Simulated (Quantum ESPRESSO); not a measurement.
# Bands by layer and vacuum level of the (110) face of hcp Be (28-atom slab), part 2 of 8

Wanted: the bands by layer, the work function or ionisation potential, and valence spectra of the (110) face of hcp Be (28-atom slab).

Quantum ESPRESSO 7.5; DFT, PBEsol, plane waves, ultrasoft GBRV pseudopotentials, scalar-relativistic.

So far: The structure; Relaxation.

### 3. Self-consistent run

The self-consistent run comes first.

The input, scf.in:

```
&control
  calculation = 'scf'
  prefix = 'pes'
  outdir = './tmp'
  pseudo_dir = './pp'
  tprnfor = .true.
/
&system
  ibrav = 0
  nat = 28
  ntyp = 1
  ecutwfc = 40.0
  ecutrho = 200.0
  occupations = 'smearing'
  nbnd = 76
  smearing = 'fd'
  degauss = 0.00367
/
&electrons
  conv_thr = 1.7e-07
  mixing_beta = 0.3
  electron_maxstep = 120
  mixing_mode = 'local-TF'
/
ATOMIC_SPECIES
Be 9.0122 be_pbesol_v1.4.uspp.F.UPF
CELL_PARAMETERS angstrom
 3.584199780 0.000000000 0.000000000
 0.000000000 3.958254040 0.000000000
 0.000000000 0.000000000 28.854449820
ATOMIC_POSITIONS crystal
Be 0.750000000 0.339951140 0.752961180
Be 0.250000000 0.660048860 0.752961180
Be 0.750000000 0.840738460 0.718329230
Be 0.250000000 0.159261540 0.718329230
Be 0.750000000 0.332341740 0.678033790
Be 0.250000000 0.667658260 0.678033790
Be 0.750000000 0.833045210 0.638113310
Be 0.250000000 0.166954790 0.638113310
Be 0.750000000 0.333333330 0.599001190
Be 0.250000000 0.666666670 0.599001190
Be 0.750000000 0.833333330 0.559400720
Be 0.250000000 0.166666670 0.559400720
Be 0.750000000 0.333333330 0.519800240
Be 0.250000000 0.666666670 0.519800240
Be 0.750000000 0.833333330 0.480199760
Be 0.250000000 0.166666670 0.480199760
Be 0.750000000 0.333333330 0.440599280
Be 0.250000000 0.666666670 0.440599280
Be 0.750000000 0.833333330 0.400998810
Be 0.250000000 0.166666670 0.400998810
Be 0.750000000 0.333045210 0.361886690
Be 0.250000000 0.666954790 0.361886690
Be 0.750000000 0.832341740 0.321966210
Be 0.250000000 0.167658260 0.321966210
Be 0.750000000 0.340738460 0.281670770
Be 0.250000000 0.659261540 0.281670770
Be 0.750000000 0.839951140 0.247038820
Be 0.250000000 0.160048860 0.247038820
K_POINTS automatic
10 10 1 0 0 0
```

Started as:

```sh
$ OMP_NUM_THREADS=1 mpirun -n 4 pw.x -nk 4 -in scf.in > scf.out
```

What it wrote:

```text
[banner, memory and clock lines left out]
Program PWSCF v.7.5 starts

          URL

     Message from routine setup:
     using ibrav=0 with symmetry is DISCOURAGED, use correct ibrav instead

     G-vector sticks info

     bravais-lattice index     =            0
     lattice parameter (alat)  =       6.7732  a.u.
     unit-cell volume          =    2762.5190 (a.u.)^3
     number of atoms/cell      =           28
     number of atomic types    =            1
     number of electrons       =       112.00
     number of Kohn-Sham states=           76
     kinetic-energy cutoff     =      40.0000  Ry
     charge density cutoff     =     200.0000  Ry
     scf convergence threshold =      1.7E-07
     mixing beta               =       0.3000
     number of iterations used =            8  local-TF  mixing
     Exchange-correlation= SLA  PW   PSX  PSC
                           (   1   4  10   8   0   0   0)

     celldm(1)=   6.773156  celldm(2)=   0.000000  celldm(3)=   0.000000
     celldm(4)=   0.000000  celldm(5)=   0.000000  celldm(6)=   0.000000

     crystal axes: (cart. coord. in units of alat)
               a(1) = (   1.000000   0.000000   0.000000 )
               a(2) = (   0.000000   1.104362   0.000000 )
               a(3) = (   0.000000   0.000000   8.050458 )

     reciprocal axes: (cart. coord. in units 2 pi/alat)
               b(1) = (  1.000000  0.000000  0.000000 )
               b(2) = (  0.000000  0.905500  0.000000 )
               b(3) = (  0.000000  0.000000  0.124217 )

     PseudoPot. # 1 for Be read from file:
     ./pp/be_pbesol_v1.4.uspp.F.UPF
     Pseudo is Ultrasoft, Zval =  4.0
     Generated by new atomic code, or converted to UPF format
     Using radial grid of  769 points,  6 beta functions with:
                l(1) =   0
                l(2) =   0
                l(3) =   0
                l(4) =   1
                l(5) =   1
                l(6) =   2
     Q(r) pseudized with 10 coefficients,  rinner =    1.000   1.000   1.000
                                                       1.000   1.000

     atomic species   valence    mass     pseudopotential
     Be                4.00     9.01220     Be( 1.00)

      8 Sym. Ops., with inversion, found ( 6 have fractional translation)

   Cartesian axes

     site n.     atom                  positions (alat units)
         1        Be     tau(   1) = (   0.7500000   0.3754291   6.0616824  )
         2        Be     tau(   2) = (   0.2500000   0.7289329   6.0616824  )
         3        Be     tau(   3) = (   0.7500000   0.9284796   5.7828793  )
         4        Be     tau(   4) = (   0.2500000   0.1758824   5.7828793  )
         5        Be     tau(   5) = (   0.7500000   0.3670256   5.4584826  )
         6        Be     tau(   6) = (   0.2500000   0.7373364   5.4584826  )
         7        Be     tau(   7) = (   0.7500000   0.9199835   5.1371044  )
         8        Be     tau(   8) = (   0.2500000   0.1843785   5.1371044  )
         9        Be     tau(   9) = (   0.7500000   0.3681207   4.8222339  )
        10        Be     tau(  10) = (   0.2500000   0.7362413   4.8222339  )
        11        Be     tau(  11) = (   0.7500000   0.9203017   4.5034320  )
        12        Be     tau(  12) = (   0.2500000   0.1840603   4.5034320  )
        13        Be     tau(  13) = (   0.7500000   0.3681207   4.1846300  )
        14        Be     tau(  14) = (   0.2500000   0.7362413   4.1846300  )
        15        Be     tau(  15) = (   0.7500000   0.9203017   3.8658280  )
        16        Be     tau(  16) = (   0.2500000   0.1840603   3.8658280  )
[...]
21        Be     tau(  21) = (   0.7500000   0.3678025   2.9133536  )
        22        Be     tau(  22) = (   0.2500000   0.7365595   2.9133536  )
        23        Be     tau(  23) = (   0.7500000   0.9192066   2.5919755  )
        24        Be     tau(  24) = (   0.2500000   0.1851554   2.5919755  )
        25        Be     tau(  25) = (   0.7500000   0.3762986   2.2675787  )
        26        Be     tau(  26) = (   0.2500000   0.7280634   2.2675787  )
        27        Be     tau(  27) = (   0.7500000   0.9276101   1.9887756  )
        28        Be     tau(  28) = (   0.2500000   0.1767519   1.9887756  )

     number of k points=    36  Fermi-Dirac smearing, width (Ry)=  0.0037
                       cart. coord. in units 2pi/alat
        k(    1) = (   0.0000000   0.0000000   0.0000000), wk =   0.0200000
        k(    2) = (   0.0000000   0.0905500   0.0000000), wk =   0.0400000
        k(    3) = (   0.0000000   0.1811000   0.0000000), wk =   0.0400000
        k(    4) = (   0.0000000   0.2716501   0.0000000), wk =   0.0400000
        k(    5) = (   0.0000000   0.3622001   0.0000000), wk =   0.0400000
        k(    6) = (   0.0000000  -0.4527501   0.0000000), wk =   0.0200000
        k(    7) = (   0.1000000   0.0000000   0.0000000), wk =   0.0400000
        k(    8) = (   0.1000000   0.0905500   0.0000000), wk =   0.0800000
        k(    9) = (   0.1000000   0.1811000   0.0000000), wk =   0.0800000
        k(   10) = (   0.1000000   0.2716501   0.0000000), wk =   0.0800000
        k(   11) = (   0.1000000   0.3622001   0.0000000), wk =   0.0800000
        k(   12) = (   0.1000000  -0.4527501   0.0000000), wk =   0.0400000
        k(   13) = (   0.2000000   0.0000000   0.0000000), wk =   0.0400000
        k(   14) = (   0.2000000   0.0905500   0.0000000), wk =   0.0800000
        k(   15) = (   0.2000000   0.1811000   0.0000000), wk =   0.0800000
        k(   16) = (   0.2000000   0.2716501   0.0000000), wk =   0.0800000
[...]
k(   29) = (   0.4000000   0.3622001   0.0000000), wk =   0.0800000
        k(   30) = (   0.4000000  -0.4527501   0.0000000), wk =   0.0400000
        k(   31) = (  -0.5000000   0.0000000   0.0000000), wk =   0.0200000
        k(   32) = (  -0.5000000   0.0905500   0.0000000), wk =   0.0400000
        k(   33) = (  -0.5000000   0.1811000   0.0000000), wk =   0.0400000
        k(   34) = (  -0.5000000   0.2716501   0.0000000), wk =   0.0400000
        k(   35) = (  -0.5000000   0.3622001   0.0000000), wk =   0.0400000
        k(   36) = (  -0.5000000  -0.4527501   0.0000000), wk =   0.0200000

     Dense  grid:   131919 G-vectors     FFT dimensions: (  32,  36, 250)

     Smooth grid:    94395 G-vectors     FFT dimensions: (  30,  32, 225)

     Initial potential from superposition of free atoms

     starting charge     111.9955, renormalised to     112.0000

     negative rho (up, down):  1.870E-04 0.000E+00
     Starting wfcs are  140 randomized atomic wfcs

[...]
4.4964   4.5847   5.6425   5.7346   5.7361   5.9322   6.2871   6.6101
     6.8005   6.8035   7.0194   7.6681

          k = 0.0000 0.0906 0.0000 ( 11831 PWs)   bands (ev):

   -96.4386 -96.4386 -96.4285 -96.4284 -96.1117 -96.1030 -96.0965 -96.0951
   -96.0928 -96.0926 -96.0878 -96.0874 -96.0873 -96.0855 -96.0847 -96.0847
   -96.0815 -96.0813 -96.0755 -96.0754 -96.0606 -96.0606 -96.0554 -96.0553
   -95.6450 -95.6450 -95.6346 -95.6346  -8.1166  -7.7866  -7.2575  -6.5479
    -5.6358  -4.5092  -3.2327  -2.6134  -2.2474  -1.9150  -1.6312  -1.2091
    -0.9767  -0.8143  -0.4984  -0.1828  -0.0834   0.6484   0.6569   0.9841
     1.1033   1.3193   1.5074   1.7259   2.1828   2.5381   2.5916   3.0617
[...]
6.7496   6.8181   6.8718   6.9378

          k = 0.0000 0.1811 0.0000 ( 11771 PWs)   bands (ev):

[...]
6.4969   7.0064   7.0818   7.1525

          k = 0.0000 0.2717 0.0000 ( 11803 PWs)   bands (ev):

[...]
6.6615   6.8634   7.3655   7.4826

          k = 0.0000 0.3622 0.0000 ( 11783 PWs)   bands (ev):

[...]
7.4315   7.4397   7.5966   7.6655

          k = 0.0000-0.4528 0.0000 ( 11776 PWs)   bands (ev):

[...]
7.1533   7.1533   8.7028   8.7034

          k = 0.1000 0.0000 0.0000 ( 11821 PWs)   bands (ev):

[...]
6.6138   6.7502   7.1121   7.5546

          k = 0.1000 0.0906 0.0000 ( 11815 PWs)   bands (ev):

[...]
6.6667   7.0157   7.1446   7.2651

          k = 0.1000 0.1811 0.0000 ( 11786 PWs)   bands (ev):

[...]
6.6554   7.2245   7.2717   7.3343

          k = 0.1000 0.2717 0.0000 ( 11780 PWs)   bands (ev):

[...]
6.7744   7.0535   7.6370   7.6587

          k = 0.1000 0.3622 0.0000 ( 11781 PWs)   bands (ev):

[...]
7.7190   7.7309   7.7708   8.0799

          k = 0.1000-0.4528 0.0000 ( 11766 PWs)   bands (ev):

[...]
7.5196   7.5196   8.3210   8.3210

          k = 0.2000 0.0000 0.0000 ( 11790 PWs)   bands (ev):

[...]
6.8458   6.9414   6.9972   7.3145

          k = 0.2000 0.0906 0.0000 ( 11798 PWs)   bands (ev):

[...]
7.0237   7.0742   7.3393   7.3488

          k = 0.2000 0.1811 0.0000 ( 11804 PWs)   bands (ev):

[...]
7.0434   7.3124   7.4552   7.5325

          k = 0.2000 0.2717 0.0000 ( 11796 PWs)   bands (ev):

[...]
7.1337   7.2651   7.5397   8.0440

          k = 0.2000 0.3622 0.0000 ( 11760 PWs)   bands (ev):

[...]
k = 0.2000-0.4528 0.0000 ( 11744 PWs)   bands (ev):

[...]
k = 0.3000 0.0000 0.0000 ( 11846 PWs)   bands (ev):

[...]
k = 0.3000 0.0906 0.0000 ( 11820 PWs)   bands (ev):

[...]
k = 0.3000 0.1811 0.0000 ( 11847 PWs)   bands (ev):

[...]
k = 0.3000 0.2717 0.0000 ( 11807 PWs)   bands (ev):

[...]
k = 0.3000 0.3622 0.0000 ( 11772 PWs)   bands (ev):

[...]
k = 0.3000-0.4528 0.0000 ( 11748 PWs)   bands (ev):

[...]
k = 0.4000 0.0000 0.0000 ( 11854 PWs)   bands (ev):

[...]
k = 0.4000 0.0906 0.0000 ( 11846 PWs)   bands (ev):

[...]
k = 0.4000 0.1811 0.0000 ( 11845 PWs)   bands (ev):

[...]
k = 0.4000 0.2717 0.0000 ( 11815 PWs)   bands (ev):

[...]
k = 0.4000 0.3622 0.0000 ( 11766 PWs)   bands (ev):

[...]
8.7444   8.9880   9.3249   9.3947

          k = 0.4000-0.4528 0.0000 ( 11786 PWs)   bands (ev):

[...]
9.4594   9.4594  10.1163  10.1163

          k =-0.5000 0.0000 0.0000 ( 11830 PWs)   bands (ev):

[...]
7.0608   7.0608   7.5004   7.5004

          k =-0.5000 0.0906 0.0000 ( 11872 PWs)   bands (ev):

[...]
7.3519   7.3519   7.5047   7.5047

          k =-0.5000 0.1811 0.0000 ( 11860 PWs)   bands (ev):

[...]
7.7735   7.7735   8.1441   8.1441

          k =-0.5000 0.2717 0.0000 ( 11814 PWs)   bands (ev):

[...]
7.8504   7.8504   8.6093   8.6093

          k =-0.5000 0.3622 0.0000 ( 11766 PWs)   bands (ev):

[...]
9.4366   9.4366   9.6089   9.6089

          k =-0.5000-0.4528 0.0000 ( 11712 PWs)   bands (ev):

[...]
-96.0904 -96.0904 -96.0904 -96.0904 -96.0887 -96.0887 -96.0887 -96.0887
   -96.0797 -96.0797 -96.0797 -96.0797 -96.0598 -96.0598 -96.0598 -96.0598
   -95.6397 -95.6397 -95.6397 -95.6397  -4.2600  -4.2600  -4.2600  -4.2600
    -3.9359  -3.9359  -3.9359  -3.9359  -3.4235  -3.4235  -3.4235  -3.4235
    -2.7646  -2.7646  -2.7646  -2.7646  -1.9722  -1.9722  -1.9722  -1.9722
    -1.1330  -1.1330  -1.1330  -1.1330   0.0681   0.0681   0.0681   0.0681
     3.8243   3.8243   3.8244   3.8244   5.1631   5.1631   5.1631   5.1631
     6.6060   6.6060   6.6060   6.6060   8.2625   8.2625   8.2625   8.2625
     9.8349   9.8349   9.8349   9.8349

     the Fermi energy is     2.9243 ev

!    total energy              =    -786.47326083 Ry
     estimated scf accuracy    <       0.00000014 Ry
     smearing contrib. (-TS)   =      -0.00176312 Ry
     internal energy E=F+TS    =    -786.47149771 Ry

     The total energy is F=E-TS. E is the sum of the following terms:
     one-electron contribution =   -6131.97372818 Ry
     hartree contribution      =    2954.40624837 Ry
     xc contribution           =    -138.51616947 Ry
     ewald contribution        =    2529.61215157 Ry

     convergence has been achieved in  15 iterations

     Forces acting on atoms (cartesian axes, Ry/au):

     atom    1 type  1   force =     0.00000000   -0.00275932   -0.00080573
     atom    2 type  1   force =     0.00000000    0.00275932   -0.00080573
     atom    3 type  1   force =    -0.00000000   -0.00062300   -0.00105486
     atom    4 type  1   force =     0.00000000    0.00062300   -0.00105486
     atom    5 type  1   force =    -0.00000000    0.00118466   -0.00012036
     atom    6 type  1   force =     0.00000000   -0.00118466   -0.00012036
     atom    7 type  1   force =     0.00000000    0.00083109   -0.00082246
     atom    8 type  1   force =    -0.00000000   -0.00083109   -0.00082246
     atom    9 type  1   force =     0.00000000    0.00184717   -0.00274710
     atom   10 type  1   force =     0.00000000   -0.00184717   -0.00274710
     atom   11 type  1   force =     0.00000000   -0.00031160   -0.00011571
     atom   12 type  1   force =     0.00000000    0.00031160   -0.00011571
     atom   13 type  1   force =    -0.00000000    0.00002447    0.00032306
     atom   14 type  1   force =     0.00000000   -0.00002447    0.00032306
     atom   15 type  1   force =     0.00000000    0.00002447   -0.00032306
     atom   16 type  1   force =     0.00000000   -0.00002447   -0.00032306
[...]
atom   21 type  1   force =    -0.00000000    0.00083109    0.00082246
     atom   22 type  1   force =     0.00000000   -0.00083109    0.00082246
     atom   23 type  1   force =     0.00000000    0.00118466    0.00012036
     atom   24 type  1   force =     0.00000000   -0.00118466    0.00012036
     atom   25 type  1   force =    -0.00000000   -0.00062300    0.00105486
     atom   26 type  1   force =     0.00000000    0.00062300    0.00105486
     atom   27 type  1   force =     0.00000000   -0.00275932    0.00080573
     atom   28 type  1   force =     0.00000000    0.00275932    0.00080573

     Total force =     0.009741     Total SCF correction =     0.000688

     XML data file, charge density, pseudopotentials, collected wavefunctions

                                        0.00s GPU  (     787 calls)
```

It took 6.4 min on 4 MPI ranks of Arm Neoverse V1, shared host.

This step gave:

```
free energy  : -10700.5138 eV
Fermi energy : 2.924 eV
```

### 4. Planar potential and vacuum level

pp.x writes the bare plus Hartree potential and average.x takes its planar mean, whose flat part in the vacuum is the vacuum level.

The input, pp.in:

```
&inputpp
  prefix = 'pes'
  outdir = './tmp'
  filplot = 'v.dat'
  plot_num = 11
/
```

The input, average.in:

```
1
v.dat
1.0
400
3
3.779
```

Started as:

```sh
$ OMP_NUM_THREADS=1 pp.x -in pp.in > pp.out
$ OMP_NUM_THREADS=1 average.x < average.in > average.out
```

What it wrote:

```text
[banner, memory and clock lines left out]
Program POST-PROC v.7.5 starts

          URL

     ./tmp/pes.save/

     IMPORTANT: XC functional enforced from input :
     Exchange-correlation= PBESOL
                           (   1   4  10   8   0   0   0)
     Any further DFT definition will be discarded
     Please, verify this is what you really want

     G-vector sticks info

     negative rho (up, down):  1.540E-04 0.000E+00

     Calling punch_plot, plot_num =  11
     Writing data to file  v.dat
     Message from routine chdens:
     namelist plot not found or invalid, exiting
```

Wall time 1.9 s (1 MPI rank).

This step gave:

```
work function, upper face : 4.032 eV
work function, lower face : 4.032 eV
```

From the Fermi level. Table of planar mean, electrostatic potential by z:

| z (Å) | planar mean, electrostatic potential (eV) |
| --- | --- |
| 0 | 4.03 |
| 2 | 4.03 |
| 4 | 4.02 |
| 6 | 2.49 |
| 8 | -5.86 |
| 10 | -5.65 |
| 12 | -5.75 |
| 14 | -5.72 |
| 16 | -5.71 |
| 18 | -5.88 |
| 20 | -5.50 |
| 22 | -4.31 |
| 24 | 3.94 |
| 26 | 4.03 |
| 28 | 4.03 |

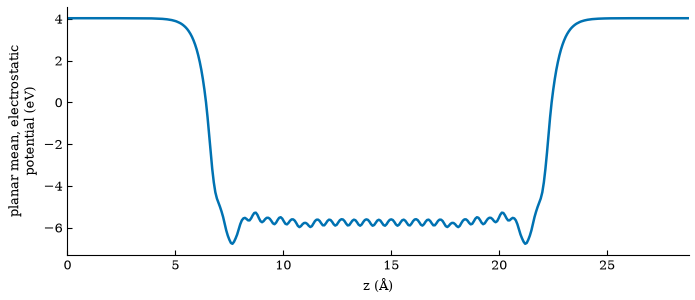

Planar mean, electrostatic potential against z.

[end of part 2 of 8]

[Logs are printed without paths, hosts, clocks, repeated set-up lines and the standing remarks that a program may print on its own settings, such as how far it seeks lower states.]

[Hosts, paths, dates, database ids (printed as entryN), source tags and the programs' standing remarks are cut or masked in the printed files.]

[Maps of the electrostatic potential energy from the unnamed code leave out the sawtooth potential of an applied field or a dipole correction, so their vacuum need not be flat; work functions include it.]
